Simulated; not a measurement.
# KSb: crystal structure

KSb in the monoclinic space group P2₁/c; a = 7.136 Å, b = 6.945 Å, c = 13.316 Å and β = 115.0°. The picture shows the structure after relaxing cell and atoms with PBEsol.

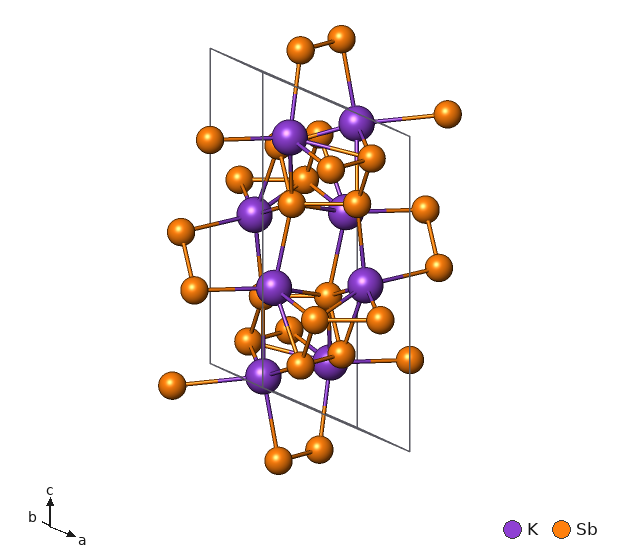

The frame is the conventional cell. Atoms beyond the cell are drawn where they complete the neighbours of those inside.

Around each K lie six Sb, 3.50–3.82 Å away. Each Sb is bound to six K and two Sb. The bonds link all atoms into one three-dimensional net.

The conventional cell holds 8 formula units in 598.1 Å³, which makes a density of 3.57 g/cm³.

Measured cost: 5.2 min on 8 threads of Arm Neoverse V2, shared host (cell relaxation, PBEsol, KSb, 16 atoms, k-mesh 4×4×2, cutoff 1088.5 eV).
